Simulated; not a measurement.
# Band structure of SnO₂

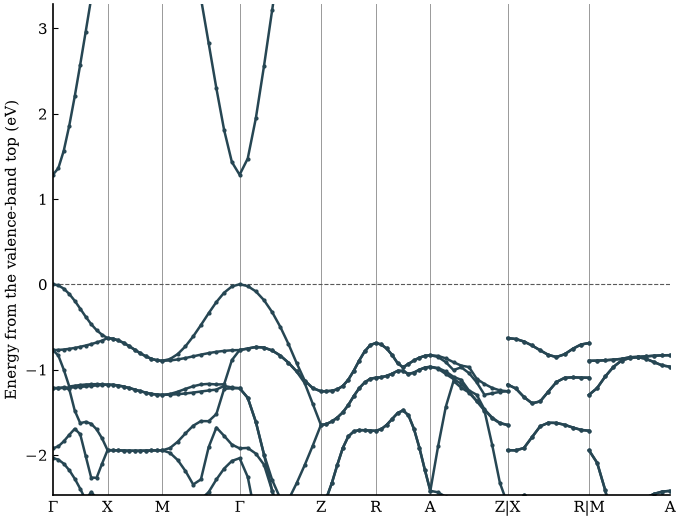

Cassiterite (SnO₂) (space group P4₂/mnm, No. 136); a = 4.738 Å and c = 3.187 Å. The plot shows bands calculated with the PBE functional (a plane-wave cutoff of 420 eV and 6 × 6 × 8 k-points). Dots are the computed points. Zero is the top of the valence band.

Both band edges lie at Γ on this path. The smallest gap on the path, 1.28 eV, is a vertical one to within 0.01 eV. Gaps from PBE tend to fall short of measured ones, often by a third or more. Spin–orbit coupling is left out; with Sn in the crystal it would split and shift some of these bands, gaps included.

| point | highest filled (eV) | lowest empty (eV) | difference (eV) |
| --- | --- | --- | --- |
| Γ | 0.00 | 1.28 | 1.28 |
| X | −0.63 | 4.45 | 5.08 |
| M | −0.90 | 4.85 | 5.75 |
| Z | −1.25 | 6.24 | 7.50 |
| R | −0.69 | 6.52 | 7.21 |
| A | −0.83 | 4.95 | 5.78 |

Some of these levels lie outside the frame of the plot.

The run (SCF and bands, PBE, SnO2, 6 atoms, k-mesh 6×6×8, cutoff 420 eV) took 19 s on 1 × NVIDIA H100 80GB HBM3 (shared by up to 3 runs) with 4 threads of AMD EPYC 7R13 (Zen 3), shared host.
